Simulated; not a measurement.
Run report: Co, geometry relaxation (part 1 of 3)

System: Co (slab, 6 atoms in the cell).
Method: DFT PBEsol, scalar-relativistic, plane waves, PAW, spin-polarised.

The structure derives from a Materials Project entry. It belongs to a series of runs on one base structure; here: (0 0 1) slab, atoms relaxed. Figures and captions count atoms from 1; the log counts them from 0 in places.

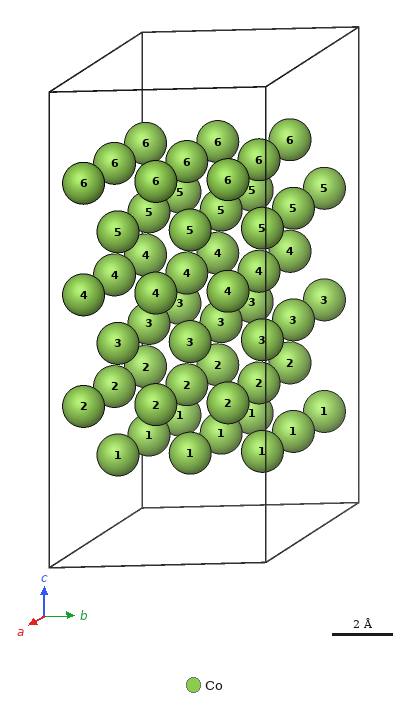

*The structure as given in the input (spheres-only view of the 3 × 3 repeat of the cell, with the vacuum cut short, seen slightly off an axis; atoms are numbered from 1 in the order of the input). An atom can appear more than once, as a periodic image.*

Key numbers:

```tsv
quantity	value
outcome	converged
electrons treated	102
free energy	−30556.3160 eV
work function, top face	5.13 eV
work function, bottom face	5.13 eV
Fermi energy	6.756 eV
gap on the k-point mesh	none (metallic)
net moment of the cell	9.88 μB
integrated absolute moment	10.72 μB
final volume	130.24 Å³
work function (upper face)	5.13 eV
largest force (length of the vector) at the end	0.002 eV/Å
hardware	2 threads of Intel Xeon @ 2.50GHz (Skylake/Cascade Lake), 32 GiB of memory available, shared host
wall time	1.9 min (CPU time 3.7 min)
peak memory	0.7 GiB
```

Warnings of the run: the exchange-correlation potential is rough where the density is thin.

Input file:
```yaml
crystal:
  lattice:
    - [2.4564188984, 0.0, 0.0]
    - [-1.2282094492, 2.1273211683, 0.0]
    - [0.0, 0.0, 24.9237322582]
  atoms:
    - { symbol: Co, position: [0.3333333333, 0.6666666667, 0.3009180135], spin: 1.8 }
    - { symbol: Co, position: [0.6666666667, 0.3333333333, 0.3805525577], spin: 1.8 }
    - { symbol: Co, position: [0.3333333333, 0.6666666667, 0.4601827279], spin: 1.8 }
    - { symbol: Co, position: [0.6666666667, 0.3333333333, 0.5398172721], spin: 1.8 }
    - { symbol: Co, position: [0.3333333333, 0.6666666667, 0.6194474423], spin: 1.8 }
    - { symbol: Co, position: [0.6666666667, 0.3333333333, 0.6990819865], spin: 1.8 }
basis:
  ecutwfc: 420
kpoints:
  mp_grid: { grid: [15, 15, 1] }
hamiltonian:
  xc: pbesol
scf:
  occupations: { method: gaussian, width: 0.1 }
output:
  forces: true
  eigenvalues: true
  populations: true
  write_density: true
  write_potential: true
  elf: true
  volumetric_format: npy
magnetization:
  spin_polarized: true
relax:
  adjacent_minimum: "off"
  f_tol: 0.02
  max_steps: 60
efield:
  axis: 3
  dipole_correction: true
  ramp_width: 0.04
checkpoint:
  read: start.run
  write: ck
  compress: false
  write_wavefunctions: false
  write_every: 100000
```

Launch command:
```bash
dft run input.yaml --threads 2 --pin off --max-ram 5120MiB --backend cpu --events-out ev --progress --plain --runs-dir out
```

What the program printed:
```
Engine: dft, x86_64-unknown-linux-gnu
Pseudopotentials: kind: paw
Pseudopotential: Co, paw, valence charge 17, recommended cutoff 420 eV (normal), Co.paw
Functional definition: PBEsol
  exchange = pbesol_x
  correlation = pbesol_c
Crystal: 6 atoms, lattice volume = 130.241 Å³
Basis set: ecut = 420 eV, 2453 PW (Γ), exchange–correlation on 36×36×360 points (8 copies of the dense FFT grid, shifted against one another)
Bands: 68, of which v1, the nominal top of the filled ones, is band 51 counted from 1 (50 counted from 0)
Symmetry: 6 space group operations
k-points: 27 of 225 (time reversal used)
Non-local potential: Co, projectors of the file, l = 0: 3, l = 1: 2, l = 2: 3, l = 3: 1
PAW form: soft (Blöchl's): semilocal exchange-correlation on the pseudo side does not see the compensation charge
PAW frozen core: Co, regenerated for the run's functional, and the local potential with it (the file was generated under x = pbe(κ = 0.804, μ = 0.2195149727645171), c = pbe(β = 0.06672455060314922))
PAW one-centre angular grid: Co, 590 points (default); XC on 64 Gauss nodes
Initial density: read from a saved state, or passed on in memory by an earlier SCF of this step, an earlier step, the calling program or the single point that the run made first
Stability of the state it starts from, as read at its close in the collinear treatment: not read negative (Ritz values of 1 − χ₀K, real part plus size of imaginary part, from 0.76 to 0.91, by its mixing steps under the symmetry group of the SCF that read it); its run was given moments
Starting moments: Σ|m| = 10.8 μB on 6 of 6 sites; this step starts from the density that it was given
Initial wavefunctions: pseudopotential atomic-orbital guess
Functional: x = pbesol(κ = 0.804, μ = 0.12345679012345678), c = pbesol(β = 0.046)
iter 1 solved again at ethr=2.35e-6 eV; its pass at ethr=3.10e-3 eV (dr2=2.40e-3 eV) is discarded
SCF iter   1: F=—  HF=-30556.287571 eV  |F-HF|=—  |Δ(HF+E_count)|=         —  Δρ=2.69e-6 (↑2.46e-6 ↓2.69e-6)  dr2=1.51e-8  dr2_m=1.09e-9  M=9.856 μB ∫|m|=10.711 μB  β_m=1.20  ethr=2.35e-6  p=-0.000 e·Å  D=-2.78e-9 V/Å  ΔV_dip=0.00 eV  dr2_dipole=6.21e-10  V_vac-E_F(+/−)=5.16/5.16 eV  ⟨swp⟩=4.0  Hψ=27141  notcnv=0
efield: sawtooth ramp at fractional position 0.9800 (placed from the atoms, in the widest stretch of the axis that holds none; the zero of the levels goes with the place), width 0.0400; the density the first Hamiltonian is built on has a dipole p = -0.000 e·Å; the dipole correction subtracts the counter field D = -2.78e-9 V/Å, which shifts the + side's vacuum level by +0.00 eV against the − side's; the planar-averaged density in the ramp window peaks in size at 1.4e-6 e/Å³
eigensolver tolerance schedule: the retry pair's looser diagonalisation over-reported the residual by 158720.60 of it (diagonalisation noise at an unbounded share of the residual, at the tolerance the schedule requests for it); recorded, not acted on — ethr = c·dr2/N_el stays at c = 1.0e-1
preconditioner: auto → LDOS  [metal: Δε(μ)=0.005 eV  Ē_g=7.703 eV  σ=0.100 eV  W_gap=0.03  n_scr=20 (ndim 8)  ℏωp=23.9 eV  f_vac=0.483  D(μ)=5.53/eV (n_scr^D=20)]
spin=Collinear: LDOS preconditioning applied to the charge; magnetization (m = ρ↑ − ρ↓) channel mixes plain (no charge-response kernel on spin).
SCF iter   2: F=—  HF=-30556.287585 eV  |F-HF|=—  |Δ(HF+E_count)|=   1.46e-5  Δρ=1.57e-6 (↑1.44e-6 ↓1.57e-6)  dr2=3.31e-9  dr2_m=1.36e-9  M=9.856 μB ∫|m|=10.711 μB  β_m=0.26  ethr=1.48e-11  p=0.000 e·Å  D=4.65e-9 V/Å  ΔV_dip=-0.00 eV  dr2_dipole=4.44e-10  V_vac-E_F(+/−)=5.16/5.16 eV  ⟨swp⟩=18.9  Hψ=37299  notcnv=0
density mixer auto → msr1: a metal under ldos (density of states about μ 2.98 of a free-electron gas's, 20 screened modes)
SCF iter   3: F=-30556.287585 eV  HF=-30556.287585 eV  |F-HF|=4.55e-10  |Δ(HF+E_count)|=  9.02e-10  Δρ=1.08e-6 (↑9.46e-7 ↓1.08e-6)  dr2=1.31e-9  dr2_m=7.32e-10  M=9.856 μB ∫|m|=10.711 μB  ethr=3.24e-12  p=0.000 e·Å  D=1.93e-8 V/Å  ΔV_dip=-0.00 eV  dr2_dipole=2.67e-10  V_vac-E_F(+/−)=5.16/5.16 eV  ⟨swp⟩=7.4  Hψ=19783  notcnv=0
SCF 1 converged in 3 iterations: F = -30556.287585 eV  dr2 = 1.31e-9
  greatest PAW one-centre occupation: 1.002 electrons in one spin orbital (limit 2), on the Co atom at site 0 (counted from 0), in its partial waves of l = 1
relax step   1: F+E_penalty+E_count = -30556.28758512 eV  Δ(F+E_penalty+E_count) = +0.000e0 eV  max|allowed force component| = 4.836e-1 eV/Å  Δτ_max = 0.0000 Å  (3 SCF iters, accepted)
Initial density: handed on by an earlier stage of this run
Initial wavefunctions: those handed on with the density
iter 1 solved again at ethr=1.65e-5 eV; its pass at ethr=3.10e-3 eV (dr2=1.68e-2 eV) is discarded
SCF iter   1: F=—  HF=-30556.304571 eV  |F-HF|=—  |Δ(HF+E_count)|=         —  Δρ=2.21e-3 (↑1.27e-3 ↓2.21e-3)  dr2=1.56e-2  dr2_m=2.41e-3  M=9.857 μB ∫|m|=10.707 μB  β_m=1.20  ethr=1.65e-5  p=0.000 e·Å  D=1.93e-8 V/Å  ΔV_dip=-0.00 eV  dr2_dipole=2.28e-10  V_vac-E_F(+/−)=5.16/5.16 eV  ⟨swp⟩=2.1  Hψ=10660  notcnv=0  defer=338
efield: sawtooth ramp at fractional position 0.9800 (handed on by an earlier solve), width 0.0400; the density the first Hamiltonian is built on has a dipole p = 0.000 e·Å; the dipole correction subtracts the counter field D = 1.93e-8 V/Å, which shifts the + side's vacuum level by -0.00 eV against the − side's; the planar-averaged density in the ramp window peaks in size at 4.8e-6 e/Å³
preconditioner: auto → LDOS  [metal: Δε(μ)=0.009 eV  Ē_g=7.727 eV  σ=0.100 eV  W_gap=0.05  n_scr=20 (ndim 8)  ℏωp=23.9 eV  f_vac=0.483  D(μ)=5.38/eV (n_scr^D=20)]
spin=Collinear: LDOS preconditioning applied to the charge; magnetization (m = ρ↑ − ρ↓) channel mixes plain (no charge-response kernel on spin).
SCF iter   2: F=—  HF=-30556.303193 eV  |F-HF|=—  |Δ(HF+E_count)|=   1.38e-3  Δρ=9.99e-4 (↑9.99e-4 ↓6.10e-4)  dr2=5.07e-3  dr2_m=9.86e-5  M=9.857 μB ∫|m|=10.706 μB  β_m=0.30  ethr=1.53e-5  p=-0.000 e·Å  D=-1.53e-8 V/Å  ΔV_dip=0.00 eV  dr2_dipole=1.04e-10  V_vac-E_F(+/−)=5.15/5.15 eV  ⟨swp⟩=1.7  Hψ=3858  notcnv=0  defer=338
density mixer auto → msr1: a metal under ldos (density of states about μ 2.95 of a free-electron gas's, 20 screened modes)
SCF iter   3: F=—  HF=-30556.302925 eV  |F-HF|=—  |Δ(HF+E_count)|=   2.68e-4  Δρ=8.83e-4 (↑8.83e-4 ↓3.22e-4)  dr2=1.17e-3  dr2_m=3.28e-4  M=9.858 μB ∫|m|=10.707 μB  β_m=0.56  ethr=4.97e-6  p=-0.000 e·Å  D=-1.20e-9 V/Å  ΔV_dip=0.00 eV  dr2_dipole=3.75e-11  V_vac-E_F(+/−)=5.14/5.14 eV  ⟨swp⟩=1.7  Hψ=3804  notcnv=0  defer=338
SCF iter   4: F=—  HF=-30556.303092 eV  |F-HF|=—  |Δ(HF+E_count)|=   1.67e-4  Δρ=4.16e-4 (↑2.68e-4 ↓4.16e-4)  dr2=3.26e-4  dr2_m=8.85e-5  M=9.857 μB ∫|m|=10.707 μB  β_m=0.78  ethr=1.15e-6  p=-0.000 e·Å  D=-7.22e-8 V/Å  ΔV_dip=0.00 eV  dr2_dipole=1.42e-13  V_vac-E_F(+/−)=5.15/5.15 eV  ⟨swp⟩=1.8  Hψ=4051  notcnv=0  defer=338
SCF iter   5: F=—  HF=-30556.303132 eV  |F-HF|=—  |Δ(HF+E_count)|=   3.93e-5  Δρ=2.41e-4 (↑1.50e-4 ↓2.41e-4)  dr2=1.61e-4  dr2_m=1.45e-5  M=9.859 μB ∫|m|=10.708 μB  β_m=0.77  ethr=3.20e-7  p=-0.000 e·Å  D=-1.25e-7 V/Å  ΔV_dip=0.00 eV  dr2_dipole=1.04e-12  V_vac-E_F(+/−)=5.15/5.15 eV  ⟨swp⟩=2.0  Hψ=5024  notcnv=0  defer=338
SCF iter   6: F=—  HF=-30556.303129 eV  |F-HF|=—  |Δ(HF+E_count)|=   2.89e-6  Δρ=1.27e-4 (↑1.15e-4 ↓1.27e-4)  dr2=6.03e-5  dr2_m=1.61e-6  M=9.857 μB ∫|m|=10.707 μB  β_m=0.57  ethr=1.58e-7  p=0.000 e·Å  D=8.20e-9 V/Å  ΔV_dip=-0.00 eV  dr2_dipole=5.95e-13  V_vac-E_F(+/−)=5.15/5.15 eV  ⟨swp⟩=2.6  Hψ=5802  notcnv=0  defer=338
SCF iter   7: F=-30556.303126 eV  HF=-30556.303126 eV  |F-HF|=4.07e-8  |Δ(HF+E_count)|=   2.46e-6  Δρ=6.06e-5 (↑6.06e-5 ↓2.19e-5)  dr2=3.97e-6  dr2_m=8.74e-7  M=9.858 μB ∫|m|=10.708 μB  ethr=1.43e-8  p=0.000 e·Å  D=5.98e-8 V/Å  ΔV_dip=-0.00 eV  dr2_dipole=2.85e-14  V_vac-E_F(+/−)=5.15/5.15 eV  ⟨swp⟩=19.3  Hψ=35788  notcnv=0
SCF 2 converged in 7 iterations: F = -30556.303126 eV  dr2 = 3.97e-6
  greatest PAW one-centre occupation: 1.002 electrons in one spin orbital (limit 2), on the Co atom at site 5 (counted from 0), in its partial waves of l = 1
relax step   2: F+E_penalty+E_count = -30556.30312640 eV  Δ(F+E_penalty+E_count) = -1.554e-2 eV  max|allowed force component| = 3.400e-1 eV/Å  Δτ_max = 0.0174 Å  (7 SCF iters, dr2 threshold 1.46e-5 eV, accepted)
SCF iter   1: F=—  HF=-30556.323433 eV  |F-HF|=—  |Δ(HF+E_count)|=         —  Δρ=4.30e-3 (↑2.24e-3 ↓4.30e-3)  dr2=8.36e-2  dr2_m=8.97e-3  M=9.876 μB ∫|m|=10.711 μB  β_m=1.20  ethr=4.46e-4  p=0.000 e·Å  D=5.99e-8 V/Å  ΔV_dip=-0.00 eV  dr2_dipole=9.11e-11  V_vac-E_F(+/−)=5.15/5.15 eV  ⟨swp⟩=4.0  Hψ=7199  notcnv=0  defer=338
efield: sawtooth ramp at fractional position 0.9800 (handed on by an earlier solve), width 0.0400; the density the first Hamiltonian is built on has a dipole p = 0.000 e·Å; the dipole correction subtracts the counter field D = 5.99e-8 V/Å, which shifts the + side's vacuum level by -0.00 eV against the − side's; the planar-averaged density in the ramp window peaks in size at 5.1e-6 e/Å³
preconditioner: auto → LDOS  [metal: Δε(μ)=0.015 eV  Ē_g=7.755 eV  σ=0.100 eV  W_gap=0.09  n_scr=20 (ndim 8)  ℏωp=23.9 eV  f_vac=0.483  D(μ)=4.95/eV (n_scr^D=20)]
spin=Collinear: LDOS preconditioning applied to the charge; magnetization (m = ρ↑ − ρ↓) channel mixes plain (no charge-response kernel on spin).
SCF iter   2: F=—  HF=-30556.316133 eV  |F-HF|=—  |Δ(HF+E_count)|=   7.30e-3  Δρ=1.98e-3 (↑1.98e-3 ↓1.26e-3)  dr2=3.78e-2  dr2_m=3.04e-4  M=9.877 μB ∫|m|=10.712 μB  β_m=0.30  ethr=8.19e-5  p=0.000 e·Å  D=1.73e-7 V/Å  ΔV_dip=-0.00 eV  dr2_dipole=2.81e-11  V_vac-E_F(+/−)=5.12/5.12 eV  ⟨swp⟩=1.9  Hψ=4657  notcnv=0  defer=338
density mixer auto → msr1: a metal under ldos (density of states about μ 2.88 of a free-electron gas's, 20 screened modes)
SCF iter   3: F=—  HF=-30556.315131 eV  |F-HF|=—  |Δ(HF+E_count)|=   1.00e-3  Δρ=1.76e-3 (↑1.76e-3 ↓6.12e-4)  dr2=1.65e-2  dr2_m=1.04e-3  M=9.878 μB ∫|m|=10.714 μB  β_m=0.59  ethr=3.70e-5  p=0.000 e·Å  D=5.77e-8 V/Å  ΔV_dip=-0.00 eV  dr2_dipole=6.06e-11  V_vac-E_F(+/−)=5.12/5.12 eV  ⟨swp⟩=1.9  Hψ=3805  notcnv=0  defer=338
SCF iter   4: F=—  HF=-30556.316000 eV  |F-HF|=—  |Δ(HF+E_count)|=   8.69e-4  Δρ=9.38e-4 (↑9.38e-4 ↓6.75e-4)  dr2=1.97e-3  dr2_m=7.23e-5  M=9.879 μB ∫|m|=10.716 μB  β_m=0.47  ethr=1.62e-5  p=-0.000 e·Å  D=-6.19e-8 V/Å  ΔV_dip=0.00 eV  dr2_dipole=6.08e-13  V_vac-E_F(+/−)=5.13/5.13 eV  ⟨swp⟩=1.9  Hψ=4056  notcnv=0  defer=338
SCF iter   5: F=—  HF=-30556.315719 eV  |F-HF|=—  |Δ(HF+E_count)|=   2.81e-4  Δρ=2.75e-4 (↑2.67e-4 ↓2.75e-4)  dr2=6.18e-5  dr2_m=7.04e-5  M=9.879 μB ∫|m|=10.716 μB  β_m=0.63  ethr=1.94e-6  p=-0.000 e·Å  D=-5.77e-9 V/Å  ΔV_dip=0.00 eV  dr2_dipole=5.80e-11  V_vac-E_F(+/−)=5.13/5.13 eV  ⟨swp⟩=2.4  Hψ=5289  notcnv=0  defer=338
SCF iter   6: F=—  HF=-30556.315862 eV  |F-HF|=—  |Δ(HF+E_count)|=   1.43e-4  Δρ=2.74e-4 (↑1.09e-4 ↓2.74e-4)  dr2=1.28e-4  dr2_m=2.24e-5  M=9.879 μB ∫|m|=10.718 μB  β_m=0.62  ethr=6.06e-8  p=-0.000 e·Å  D=-3.83e-8 V/Å  ΔV_dip=0.00 eV  dr2_dipole=1.00e-12  V_vac-E_F(+/−)=5.13/5.13 eV  ⟨swp⟩=3.0  Hψ=6459  notcnv=0  defer=338
SCF iter   7: F=—  HF=-30556.315859 eV  |F-HF|=—  |Δ(HF+E_count)|=   3.56e-6  Δρ=1.40e-4 (↑1.06e-4 ↓1.40e-4)  dr2=5.71e-5  dr2_m=2.34e-6  M=9.878 μB ∫|m|=10.717 μB  β_m=0.52  ethr=6.06e-8  p=0.000 e·Å  D=4.80e-8 V/Å  ΔV_dip=-0.00 eV  dr2_dipole=1.73e-11  V_vac-E_F(+/−)=5.13/5.13 eV  ⟨swp⟩=2.4  Hψ=6087  notcnv=0  defer=338
SCF iter   8: F=—  HF=-30556.315855 eV  |F-HF|=—  |Δ(HF+E_count)|=   3.34e-6  Δρ=6.51e-5 (↑2.05e-5 ↓6.51e-5)  dr2=1.48e-5  dr2_m=8.29e-7  M=9.879 μB ∫|m|=10.717 μB  β_m=0.54  ethr=5.59e-8  p=0.000 e·Å  D=1.16e-7 V/Å  ΔV_dip=-0.00 eV  dr2_dipole=1.66e-11  V_vac-E_F(+/−)=5.13/5.13 eV  ⟨swp⟩=2.0  Hψ=4805  notcnv=0  defer=338
iter 9 did not close the SCF: its close was put off until two iterations running show no level that it waits for move by more than its bar (scf_convergence_deferred on its scf_iter line)
SCF iter   9: F=-30556.315861 eV  HF=-30556.315860 eV  |F-HF|=7.96e-7  |Δ(HF+E_count)|=   4.55e-6  Δρ=1.46e-5 (↑1.46e-5 ↓1.03e-5)  dr2=3.15e-7  dr2_m=5.04e-8  M=9.879 μB ∫|m|=10.717 μB  β_m=0.53  ethr=7.08e-9  p=0.000 e·Å  D=2.82e-8 V/Å  ΔV_dip=-0.00 eV  dr2_dipole=5.36e-12  V_vac-E_F(+/−)=5.13/5.13 eV  ⟨swp⟩=20.5  Hψ=33403  notcnv=0
iter 10 did not close the SCF: its close was put off until two iterations running show no level that it waits for move by more than its bar (scf_convergence_deferred on its scf_iter line)
SCF iter  10: F=-30556.315861 eV  HF=-30556.315861 eV  |F-HF|=8.79e-8  |Δ(HF+E_count)|=   7.17e-7  Δρ=1.42e-5 (↑4.07e-6 ↓1.42e-5)  dr2=4.35e-7  dr2_m=6.52e-8  M=9.879 μB ∫|m|=10.717 μB  β_m=0.53  ethr=3.09e-10  p=0.000 e·Å  D=5.24e-8 V/Å  ΔV_dip=-0.00 eV  dr2_dipole=5.65e-13  V_vac-E_F(+/−)=5.13/5.13 eV  ⟨swp⟩=12.1  Hψ=28180  notcnv=0
SCF iter  11: F=-30556.315861 eV  HF=-30556.315861 eV  |F-HF|=2.84e-10  |Δ(HF+E_count)|=   1.80e-7  Δρ=7.20e-6 (↑5.04e-6 ↓7.20e-6)  dr2=1.39e-7  dr2_m=2.15e-8  M=9.879 μB ∫|m|=10.717 μB  ethr=3.09e-10  p=0.000 e·Å  D=4.01e-8 V/Å  ΔV_dip=-0.00 eV  dr2_dipole=1.36e-13  V_vac-E_F(+/−)=5.13/5.13 eV  ⟨swp⟩=11.5  Hψ=26790  notcnv=0
SCF 3 converged in 11 iterations: F = -30556.315861 eV  dr2 = 1.39e-7
relax step   3: F+E_penalty+E_count = -30556.31586081 eV  Δ(F+E_penalty+E_count) = -1.273e-2 eV  max|allowed force component| = 3.964e-2 eV/Å  Δτ_max = 0.0211 Å  (11 SCF iters, dr2 threshold 7.23e-6 eV, accepted)
```
